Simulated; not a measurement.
# H_i (bond centre, by O) in VO2F (Cc), charge −1

Wanted: the geometry of H_i (bond centre, by O) at charge −1 in VO2F (Cc), and the states that it brings. We take a cell of 64 host atoms with 1 H put in.

Main program and level: unnamed code; plane-wave PAW DFT, PBEsol; relaxation and single points of a defect supercell at fixed charge in a uniform background.

### 1. Set-up

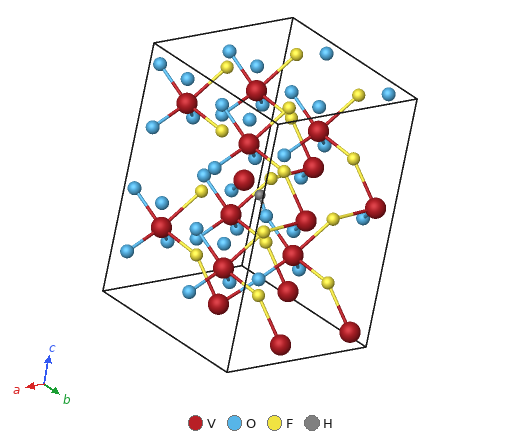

The starting structure, seen slightly off an axis (vanadium red, oxygen blue, fluorine yellow, hydrogen grey). Bonds to atoms that aren't drawn are left out. Some periodic images of atoms are drawn too.

The cell holds 65 atoms: 16 V, 32 O, 16 F and 1 H. Cell: a = 10.492 Å, b = 10.492 Å, c = 10.358 Å, α = 119.4°, β = 119.4°, γ = 58.5°. It derives from VO2F (space group Cc). Nearest the centre at fractional (0.547, 0.451, 0.603): H65 at 0.00 Å, V42 at 0.84 Å, O30 at 0.93 Å, O44 at 1.86 Å, O45 at 1.95 Å, F48 at 2.36 Å, O59 at 2.37 Å, V17 at 2.73 Å. The cell carries charge −1.

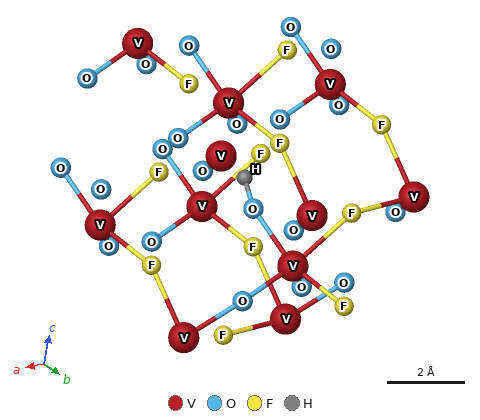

The atoms within 5 Å of the centre. Bonds to atoms that aren't drawn are left out.

Known beforehand: the electronic dielectric constant, principal values (4.32, 4.78, 6.43), and the static one, principal values (7.47, 17.42, 45.45), from a response run on this crystal (DFPT, PBEsol) at that run's own cell.

The cell's shortest repeat is 10.3 Å.

The total moment is held at 2 μB.

### 2. Geometry, PBEsol

Each atom starts 0.05 Å or so off its site in a random direction. Forces are taken at one point at (¼, ¼, ¼). The cell holds 1 electron more than the neutral one, with a uniform background that keeps it neutral on the whole. The moment is locked at 2 μB to get this spin state; other moments, where tried, are runs of their own.

Input file qm1_M2.relax/input.yaml:

```yaml
crystal:
  lattice:
    - [9.1549039, -5.12504429, -0.00491974]
    - [9.1549039, 5.12504429, -0.00491974]
    - [-5.82112496, 0.0, 8.56778155]
  atoms:
    - { symbol: V, position: [0.38322631, 0.11783034, 0.39806361] }
    - { symbol: V, position: [0.11783034, 0.38322631, 0.14806361] }
    - { symbol: O, position: [0.24473451, 0.04972783, 0.30481959] }
    - { symbol: O, position: [-0.00486438, 0.51556765, 0.27941629] }
    - { symbol: O, position: [0.04972783, 0.24473451, 0.05481959] }
    - { symbol: O, position: [0.51556765, -0.00486438, 0.02941629] }
    - { symbol: F, position: [0.27176588, 0.30079637, 0.33587651] }
    - { symbol: F, position: [0.30079637, 0.27176588, 0.08587651] }
    - { symbol: V, position: [0.38322631, 0.11783034, 0.89806361] }
    - { symbol: V, position: [0.11783034, 0.38322631, 0.64806361] }
    - { symbol: O, position: [0.24473451, 0.04972783, 0.80481959] }
    - { symbol: O, position: [-0.00486438, 0.51556765, 0.77941629] }
    - { symbol: O, position: [0.04972783, 0.24473451, 0.55481959] }
    - { symbol: O, position: [0.51556765, -0.00486438, 0.52941629] }
    - { symbol: F, position: [0.27176588, 0.30079637, 0.83587651] }
    - { symbol: F, position: [0.30079637, 0.27176588, 0.58587651] }
    - { symbol: V, position: [0.38322631, 0.61783034, 0.39806361] }
    - { symbol: V, position: [0.11783034, 0.88322631, 0.14806361] }
    - { symbol: O, position: [0.24473451, 0.54972783, 0.30481959] }
    - { symbol: O, position: [-0.00486438, 1.01556765, 0.27941629] }
    - { symbol: O, position: [0.04972783, 0.74473451, 0.05481959] }
    - { symbol: O, position: [0.51556765, 0.49513562, 0.02941629] }
    - { symbol: F, position: [0.27176588, 0.80079637, 0.33587651] }
    - { symbol: F, position: [0.30079637, 0.77176588, 0.08587651] }
    - { symbol: V, position: [0.38322631, 0.61783034, 0.89806361] }
    - { symbol: V, position: [0.11783034, 0.88322631, 0.64806361] }
    - { symbol: O, position: [0.24473451, 0.54972783, 0.80481959] }
    - { symbol: O, position: [-0.00486438, 1.01556765, 0.77941629] }
    - { symbol: O, position: [0.04972783, 0.74473451, 0.55481959] }
    - { symbol: O, position: [0.51556765, 0.49513562, 0.52941629] }
    - { symbol: F, position: [0.27176588, 0.80079637, 0.83587651] }
    - { symbol: F, position: [0.30079637, 0.77176588, 0.58587651] }
    - { symbol: V, position: [0.88322631, 0.11783034, 0.39806361] }
    - { symbol: V, position: [0.61783034, 0.38322631, 0.14806361] }
    - { symbol: O, position: [0.74473451, 0.04972783, 0.30481959] }
    - { symbol: O, position: [0.49513562, 0.51556765, 0.27941629] }
    - { symbol: O, position: [0.54972783, 0.24473451, 0.05481959] }
    - { symbol: O, position: [1.01556765, -0.00486438, 0.02941629] }
    - { symbol: F, position: [0.77176588, 0.30079637, 0.33587651] }
    - { symbol: F, position: [0.80079637, 0.27176588, 0.08587651] }
    - { symbol: V, position: [0.88322631, 0.11783034, 0.89806361] }
    - { symbol: V, position: [0.61783034, 0.38322631, 0.64806361] }
    - { symbol: O, position: [0.74473451, 0.04972783, 0.80481959] }
    - { symbol: O, position: [0.49513562, 0.51556765, 0.77941629] }
    - { symbol: O, position: [0.54972783, 0.24473451, 0.55481959] }
    - { symbol: O, position: [1.01556765, -0.00486438, 0.52941629] }
    - { symbol: F, position: [0.77176588, 0.30079637, 0.83587651] }
    - { symbol: F, position: [0.80079637, 0.27176588, 0.58587651] }
    - { symbol: V, position: [0.88322631, 0.61783034, 0.39806361] }
    - { symbol: V, position: [0.61783034, 0.88322631, 0.14806361] }
    - { symbol: O, position: [0.74473451, 0.54972783, 0.30481959] }
    - { symbol: O, position: [0.49513562, 1.01556765, 0.27941629] }
    - { symbol: O, position: [0.54972783, 0.74473451, 0.05481959] }
    - { symbol: O, position: [1.01556765, 0.49513562, 0.02941629] }
    - { symbol: F, position: [0.77176588, 0.80079637, 0.33587651] }
    - { symbol: F, position: [0.80079637, 0.77176588, 0.08587651] }
    - { symbol: V, position: [0.88322631, 0.61783034, 0.89806361] }
    - { symbol: V, position: [0.61783034, 0.88322631, 0.64806361] }
    - { symbol: O, position: [0.74473451, 0.54972783, 0.80481959] }
    - { symbol: O, position: [0.49513562, 1.01556765, 0.77941629] }
    - { symbol: O, position: [0.54972783, 0.74473451, 0.55481959] }
    - { symbol: O, position: [1.01556765, 0.49513562, 0.52941629] }
    - { symbol: F, position: [0.77176588, 0.80079637, 0.83587651] }
    - { symbol: F, position: [0.80079637, 0.77176588, 0.58587651] }
    - { symbol: H, position: [0.546725, 0.450603, 0.603337] }
  host:
    repeats: [2, 2, 2]
    atoms:
      - { symbol: V, position: [0.76645262, 0.23566067, 0.79612723] }
      - { symbol: V, position: [0.23566067, 0.76645262, 0.29612723] }
      # ... 6 more atoms of the perfect host
total_charge: -1
basis:
  ecutwfc: 420
  xc_grid: 2
hamiltonian:
  xc: pbesol
kpoints:
  mp_grid: { grid: [1, 1, 1], shift: [0.25, 0.25, 0.25] }
magnetization:
  spin_polarized: true
  initial_magnetization: 2
  spin_locking: { lock_magnetization: hard }
scf:
  occupations: { method: fixed }
  max_iter: 100
output:
  forces: true
  charged_corrections:
    epsilon: [[5.36, 0.0, -1.05], [0.0, 4.78, 0.0], [-1.05, 0.0, 5.39]]
    static_epsilon: [[25.77, 0.0, -18.98], [0.0, 17.42, 0.0], [-18.98, 0.0, 27.15]]
    defect_position: [0.546725, 0.450603, 0.603337]
relax:
  f_tol: 0.02
  max_steps: 80
  random_displacement: { amplitude: 0.05, seed: 9356 }
checkpoint:
  write: "../qm1_M2.relax.run"
  compress: false
  write_wavefunctions: true
  write_every: 100000
```

On the command line:

```
$ dft run input.yaml --threads 4 --pin off --max-ram 7536MiB --backend cpu --events-out ev --progress --plain --runs-dir out
```

Numbers of over 12 decimals in the logs are rounded to 6 here.

The log of the run:

```text
[... repeated set-up lines and file paths are left out, and long positions are rounded to six places ...]
Engine: dft, x86_64-unknown-linux-gnu
Pseudopotentials: kind: paw
Pseudopotential: V, paw, valence charge 13, recommended cutoff 420 eV (normal), V.paw
Pseudopotential: O, paw, valence charge 6, recommended cutoff 420 eV (normal), O.paw
Pseudopotential: F, paw, valence charge 7, recommended cutoff 420 eV (normal), F.paw
Pseudopotential: H, paw, valence charge 1, recommended cutoff 420 eV (normal), H.paw
Functional definition: PBEsol
  exchange = pbesol_x
  correlation = pbesol_c
Crystal: 65 atoms, lattice volume = 803.695 Å³
Basis set: ecut = 420 eV, 15709 PW (Γ), exchange–correlation on 144×144×144 points (8 copies of the dense FFT grid, shifted against one another)
Bands: 323, of which v1, the nominal top of the filled ones, is band 257 counted from 1 (256 counted from 0)
Symmetry: 1 space group operations
k-points: 1
Non-local potential: V, projectors of the file, l = 0: 3, l = 1: 2, l = 2: 3, l = 3: 1
Non-local potential: O, projectors of the file, l = 0: 2, l = 1: 2, l = 2: 1
Non-local potential: F, projectors of the file, l = 0: 2, l = 1: 2, l = 2: 1
Non-local potential: H, projectors of the file, l = 0: 2, l = 1: 1
PAW form: soft (Blöchl's): semilocal exchange-correlation on the pseudo side does not see the compensation charge
PAW frozen core: V, regenerated for the run's functional, and the local potential with it (the file was generated under x = pbe(κ = 0.804, μ = 0.219515), c = pbe(β = 0.066725))
PAW frozen core: O, regenerated for the run's functional, and the local potential with it (the file was generated under x = pbe(κ = 0.804, μ = 0.219515), c = pbe(β = 0.066725))
PAW frozen core: F, regenerated for the run's functional, and the local potential with it (the file was generated under x = pbe(κ = 0.804, μ = 0.219515), c = pbe(β = 0.066725))
PAW one-centre angular grid: V, 590 points (default); XC on 64 Gauss nodes
PAW one-centre angular grid: O, 110 points (default); XC on 64 Gauss nodes
PAW one-centre angular grid: F, 110 points (default); XC on 64 Gauss nodes
PAW one-centre angular grid: H, 110 points (default); XC on 64 Gauss nodes
Initial density: superposition of atomic densities (chi_scale 0.1, normalization cell, long waves kept (reshape's long-wave potential 0.11 eV rms))
Starting moments: Σ|m| = 2 μB on 65 of 65 sites
Initial wavefunctions: pseudopotential atomic-orbital guess
Functional: x = pbesol(κ = 0.804, μ = 0.123457), c = pbesol(β = 0.046)
SCF iter   1: F=—  HF=-77093.512997 eV  |F-HF|=—  |Δ(HF+E_count)|=         —  Δρ=2.32e-1 (↑2.31e-1 ↓2.32e-1)  dr2=2.26e3  dr2_m=9.37e-2  M=2.000 μB ∫|m|=2.018 μB  β_m=0.30  ethr=3.10e-3  ⟨swp⟩=4.0  Hψ=2530  notcnv=0  defer=72
preconditioner: auto → Resta (q_TF=auto, 2.532 Å⁻¹)  ε∞=7.6  [insulator: Δε(μ)=0.022 eV  Ē_g=9.984 eV  n_scr=210 (ndim 8)  ℏωp=25.7 eV  f_vac=0.095  ε∞_Penn≈7.6]
spin=Collinear: Resta preconditioning applied to the charge; magnetization (m = ρ↑ − ρ↓) channel mixes plain (no charge-response kernel on spin).
SCF iter   2: F=—  HF=-76998.791072 eV  |F-HF|=—  |Δ(HF+E_count)|=    9.47e1  Δρ=1.06e-1 (↑1.01e-1 ↓1.06e-1)  dr2=2.65e2  dr2_m=3.01e-1  M=2.000 μB ∫|m|=2.088 μB  β_m=0.27  ethr=3.10e-3  ⟨swp⟩=4.0  Hψ=1933  notcnv=0  defer=118
SCF iter   3: F=—  HF=-76952.415511 eV  |F-HF|=—  |Δ(HF+E_count)|=    4.64e1  Δρ=5.44e-2 (↑5.18e-2 ↓5.44e-2)  dr2=6.42e1  dr2_m=2.40e-1  M=2.000 μB ∫|m|=2.127 μB  β_m=0.41  ethr=3.10e-3  ⟨swp⟩=3.5  Hψ=1191  notcnv=0  defer=126
SCF iter   4: F=—  HF=-76940.923379 eV  |F-HF|=—  |Δ(HF+E_count)|=    1.15e1  Δρ=2.96e-2 (↑2.96e-2 ↓2.04e-2)  dr2=1.90e1  dr2_m=6.77e-1  M=2.000 μB ∫|m|=2.307 μB  β_m=0.41  ethr=3.10e-3  ⟨swp⟩=3.5  Hψ=1218  notcnv=0  defer=127
SCF iter   5: F=—  HF=-76939.537750 eV  |F-HF|=—  |Δ(HF+E_count)|=    1.39e0  Δρ=1.68e-2 (↑1.68e-2 ↓1.41e-2)  dr2=7.38e0  dr2_m=2.58e-1  M=2.000 μB ∫|m|=2.316 μB  β_m=0.41  ethr=3.10e-3  ⟨swp⟩=2.5  Hψ=723  notcnv=0  defer=125
SCF iter   6: F=—  HF=-76939.368644 eV  |F-HF|=—  |Δ(HF+E_count)|=   1.69e-1  Δρ=1.52e-2 (↑1.52e-2 ↓9.50e-3)  dr2=6.02e0  dr2_m=1.99e-1  M=2.000 μB ∫|m|=2.364 μB  β_m=0.37  ethr=1.43e-3  ⟨swp⟩=3.0  Hψ=830  notcnv=0  defer=126
SCF iter   7: F=—  HF=-76938.971678 eV  |F-HF|=—  |Δ(HF+E_count)|=   3.97e-1  Δρ=1.14e-2 (↑1.14e-2 ↓7.23e-3)  dr2=3.39e0  dr2_m=1.02e-1  M=2.000 μB ∫|m|=2.458 μB  β_m=0.35  ethr=1.17e-3  ⟨swp⟩=2.0  Hψ=699  notcnv=0  defer=122
SCF iter   8: F=—  HF=-76938.796722 eV  |F-HF|=—  |Δ(HF+E_count)|=   1.75e-1  Δρ=8.60e-3 (↑8.60e-3 ↓3.89e-3)  dr2=1.53e0  dr2_m=1.00e-1  M=2.000 μB ∫|m|=2.461 μB  β_m=0.36  ethr=6.60e-4  ⟨swp⟩=2.5  Hψ=814  notcnv=0  defer=126
SCF iter   9: F=—  HF=-76938.717605 eV  |F-HF|=—  |Δ(HF+E_count)|=   7.91e-2  Δρ=5.76e-3 (↑5.76e-3 ↓2.69e-3)  dr2=7.13e-1  dr2_m=4.84e-2  M=2.000 μB ∫|m|=2.466 μB  β_m=0.51  ethr=2.98e-4  ⟨swp⟩=2.5  Hψ=614  notcnv=0  defer=128
SCF iter  10: F=—  HF=-76938.750775 eV  |F-HF|=—  |Δ(HF+E_count)|=   3.32e-2  Δρ=9.40e-3 (↑9.40e-3 ↓1.86e-3)  dr2=1.52e0  dr2_m=1.52e-1  M=2.000 μB ∫|m|=2.570 μB  β_m=0.41  ethr=1.39e-4  ⟨swp⟩=2.5  Hψ=758  notcnv=0  defer=127
[...]
relax step  16: F+E_penalty+E_count = -76961.51775965 eV  Δ(F+E_penalty+E_count) = -8.988e-3 eV  max|allowed force component| = 9.180e-2 eV/Å  Δτ_max = 0.0271 Å  (9 SCF iters, dr2 threshold 2.43e-5 eV, accepted)
relax step  17: F+E_penalty+E_count = -76961.52383847 eV  Δ(F+E_penalty+E_count) = -6.079e-3 eV  max|allowed force component| = 8.245e-2 eV/Å  Δτ_max = 0.0507 Å  (12 SCF iters, dr2 threshold 1.21e-6 eV, accepted)
relax step  18: F+E_penalty+E_count = -76961.52746003 eV  Δ(F+E_penalty+E_count) = -3.622e-3 eV  max|allowed force component| = 2.701e-2 eV/Å  Δτ_max = 0.0275 Å  (11 SCF iters, dr2 threshold 9.78e-7 eV, accepted)
relax step  19: F+E_penalty+E_count = -76961.52843235 eV  Δ(F+E_penalty+E_count) = -9.723e-4 eV  max|allowed force component| = 2.286e-2 eV/Å  Δτ_max = 0.0127 Å  (12 SCF iters, accepted)
relax step  20: F+E_penalty+E_count = -76961.52806513 eV  Δ(F+E_penalty+E_count) = +3.672e-4 eV  max|allowed force component| = 6.931e-2 eV/Å  Δτ_max = 0.0121 Å  (12 SCF iters, rejected (line search))
[...]
relax step  21: F+E_penalty+E_count = -76961.52868945 eV  Δ(F+E_penalty+E_count) = -2.571e-4 eV  max|allowed force component| = 9.656e-3 eV/Å  Δτ_max = 0.0059 Å  (12 SCF iters, accepted)
NSCF: frozen V_eff on 1 k-points
the band table was solved once a step of the walk had ended and its energy, with any forces and stress, was formed, with the checks that follow a solve (2437 applications of the Hamiltonian). They found nothing against the state; [...]
SCF converged after 12 iterations
Stability checked in part: among states of this total moment the steps that led to this state did not find it unstable. No probe was made; neither looks for a lower state of another moment (fixed_total_moment; see scf.lower_state_search)
Magnetization: 2.0000 μB (258.0000 up, 256.0000 down)
Absolute magnetization: 2.9803 μB (∫|ρ↑−ρ↓|, with the PAW one-centre terms)
Spin contamination: 0.0148 ħ² per cell (⟨S²⟩ above its minimum at these occupations)
Per-site moments (μB) at R_I (Å): [(0.094482, 0.666613), (0.092321, 0.667007), (-0.011069, 0.666613), [... 62 left out ...]
Free energy (F): -76961.528689 eV
Harris-Foulkes:  -76961.528689 eV  (|F-HF|=1.22e-9)
Internal energy: -76961.528689 eV  (E = F + TS)
E sigma→0 (E₀):  -76961.528689 eV
Fermi energy:    5.263483 (↑ 5.263483, ↓ 3.607351) eV
--- Per-component energies (eV) ---
  E_band       = -6327.156452
  E_kinetic    = 14242.524467
  E_local      = -50381.748953  (includes V_loc(G=0)·N_el)
  E_nonlocal   = 1932.920793
  E_hartree    = 20182.740198
  E_xc         = -5645.633822
  E_vxc        = -7229.667588  (∫ρ·V_xc dr)
  E_paw        = -25295.410922  (= ΣΔE_a)
  E_vpaw       = -5256.782759  (= ΣTr[D̂ρ^β])
  E_aug_tail   = 0.114060  (compensation charges beyond the density's cutoff)
  E_ewald      = -32001.237671
  E_core_change = 4.203161  (= ΣΔE_core)
  E_smearing   = -0.000000  (= −TS)
  E_closure    = -0.000000  (closes the sum)
  E_deformation_potential = -13.161548  (in the stress; not in F)
  Σ components = -76961.528689   (vs F -76961.528689, Δ=0.00e0)
--- Forces (eV/Å), atoms counted from 1 ---
  atom   1  V     -0.00126286    -0.00707328     0.00092297
  atom   2  V      0.00306493     0.00719533     0.00092964
  [... 14 atoms left out ...]
  atom  17  V     -0.00611144     0.00457942     0.00304889
  [... 12 atoms left out ...]
  atom  30  O      0.00620603     0.00862546     0.00250165
  [... 1 atom left out ...]
  atom  32  F      0.00092878    -0.00336769    -0.00244405
  [... 9 atoms left out ...]
  atom  42  V      0.00249554    -0.00965605    -0.00805351
  [... 1 atom left out ...]
  atom  44  O     -0.00406902     0.00484707     0.00520272
  atom  45  O     -0.00080784     0.00206821    -0.00047543
  [... 1 atom left out ...]
  atom  47  F     -0.00144378    -0.00217995     0.00112575
  atom  48  F      0.00037556    -0.00136883    -0.00222055
  [... 10 atoms left out ...]
  atom  59  O     -0.00483171     0.00116808    -0.00245694
  [... 5 atoms left out ...]
  atom  65  H     -0.00308579    -0.00598034    -0.00548321
  max |Σ_I F_I| component: 5.85e-5 eV/Å
--- Charged-cell corrections in eV (Makov–Payne, q = -1.000 e, ε = [[25.770, 0.000, -18.980], [0.000, 17.420, 0.000], [-18.980, 0.000, 27.150]]) ---
  F (periodic)     = -76961.528689  (uncorrected; the corrections below are reported, never added to it)
  E_corr1          = +0.114289  (monopole, q²α_M/2ε̄L, of the cell on which ε is isotropic)
  F Makov-Payne    = -76961.414400  (F + E_corr1; no measured alignment; for a localised charge, not one spread in a band: unchecked)
  no potential alignment in this run, which stands beside a crystal: run the host's input off dft write-host-input, and read the two finished runs by dft place-levels (neither reads a slab, a wire or a sheet, whose cell leaves a vacuum)
--- Band table (eV) ---
  k-point 0 ↑: bands = ["-60.4224", "-60.3905", "-60.3653", "-60.3517", [... 315 left out ...] "9.4600", "9.6469", "9.7092", "9.8141"]
  k-point 0 ↓: bands = ["-60.2639", "-60.2506", "-60.2447", "-60.2316", [... 315 left out ...] "9.5246", "9.7123", "9.7804", "9.8800"]
--- Relaxed structure (21 steps of the walk, 19 accepted, 0 SCFs on fresh bases) ---
  F+E_penalty+E_count = -76961.52868945 eV   max|allowed force component| = 9.656e-3 eV/Å
  atoms:
    - { symbol: V, position: [0.386316, 0.112454, 0.403901] }
    - { symbol: V, position: [0.116772, 0.382688, 0.154791] }
    [... 14 atoms left out ...]
    - { symbol: V, position: [0.387047, 0.616517, 0.402040] }
    [... 12 atoms left out ...]
    - { symbol: O, position: [0.479606, 0.546845, 0.579344] }
    [... 1 atom left out ...]
    - { symbol: F, position: [0.262488, 0.804907, 0.544510] }
    [... 9 atoms left out ...]
    - { symbol: V, position: [0.625413, 0.378834, 0.671840] }
    [... 1 atom left out ...]
    - { symbol: O, position: [0.531407, 0.481338, 0.809666] }
    - { symbol: O, position: [0.548391, 0.248323, 0.552864] }
    [... 1 atom left out ...]
    - { symbol: F, position: [0.810066, 0.259809, 0.796667] }
    - { symbol: F, position: [0.759023, 0.307236, 0.546943] }
    [... 10 atoms left out ...]
    - { symbol: O, position: [0.751429, 0.542947, 0.809057] }
    [... 5 atoms left out ...]
    - { symbol: H, position: [0.424564, 0.633068, 0.656721] }
```

Wall time 7.7 min (4 threads of Intel Xeon Platinum 8223CL at 3.00GHz (Skylake/Cascade Lake), shared host); peak memory 3.1 GiB.

The steps of the relaxation:

```tsv
step	energy less that of the first step (eV)	largest force component (eV/Å)
1	0.0000	76.9102
2	-14.3753	19.5754
3	-17.8964	11.2389
4	-20.2577	5.4304
5	-21.1180	2.4409
6	-21.7076	1.6063
7	-21.9653	1.2919
8	-22.2926	0.5465
9	-22.4145	0.2165
10	-22.4906	0.5024
11	-22.5420	1.0352
12	-22.7075	0.2533
13	-22.6965	0.2578
14	-22.7432	0.1631
15	-22.7498	0.2421
16	-22.7588	0.0918
17	-22.7649	0.0825
18	-22.7685	0.0270
19	-22.7695	0.0229
20	-22.7691	0.0693
21	-22.7698	0.0097
```

Relaxation steps 13, 20 were tried and not accepted.

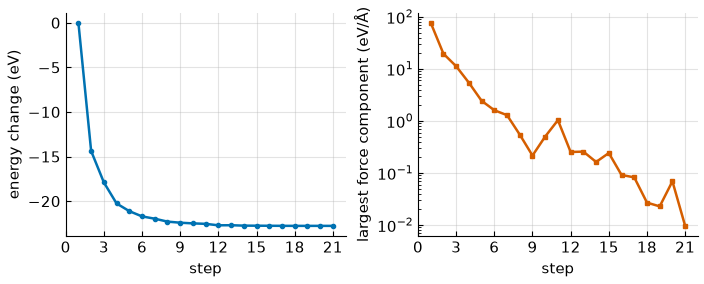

Energy and largest force along the relaxation.

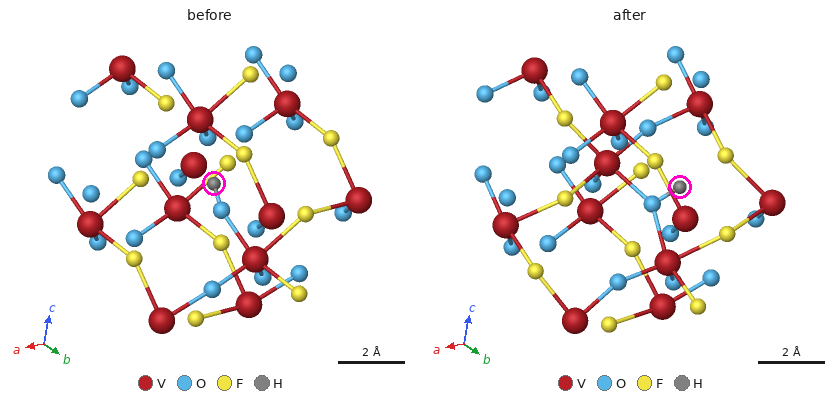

Before and after: the atoms that start within 5 Å of the centre. H65, which moves most, is ringed if it is among them. Bonds to atoms that aren't drawn are left out.

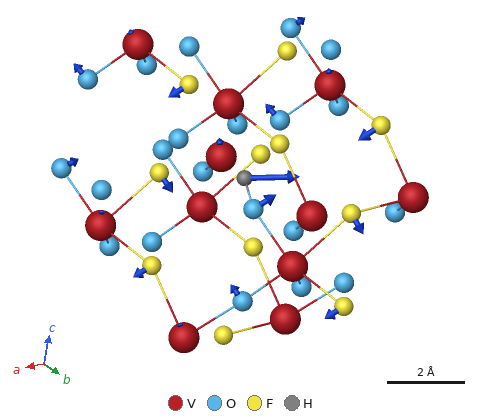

Displacements in the relaxation from the typed sites near the centre, scaled, the mean shift taken out; the longest in the cell stands for 1.64 Å. Bonds to atoms that aren't drawn are left out.

The atoms that moved most (Å, from the sites as typed, ahead of the random displacement, the mean shift of all atoms taken out):

```tsv
atom	dx	dy	dz	length
H65	0.246	1.557	0.443	1.638
F31	0.223	-0.467	-0.433	0.675
O30	-0.142	0.445	0.414	0.624
F47	0.209	-0.410	-0.350	0.578
F32	0.198	0.362	-0.368	0.553
F48	0.174	0.392	-0.348	0.552
F23	0.198	-0.365	-0.324	0.527
F39	0.195	-0.345	-0.298	0.496
```

The largest force component ends at 0.0097 eV/Å, within the tolerance of 0.02 eV/Å. The energy fell by 22.77 eV, counted from the randomly displaced start.

Neighbours of H65 at the end:

```tsv
atom	distance (Å)
O30	0.995
F31	1.764
F32	2.099
O44	2.273
V17	2.397
V42	2.406
O59	2.812
O61	2.882
V26	2.932
```

(Continued in part 2 of 2.)

[Logs are printed without paths, hosts, clocks, repeated set-up lines and the standing remarks that a program may print on its own settings, such as how far it seeks lower states.]

[Hosts, paths, dates, database ids (printed as entryN), source tags and the programs' standing remarks are cut or masked in the printed files.]

[A defect's name tells the site on which it was built; relaxed atoms can leave that site.]

[For some hosts the program warned that the k-mesh of the response run may be too coarse for force constants and the static dielectric constant; such warnings are not shown here.]
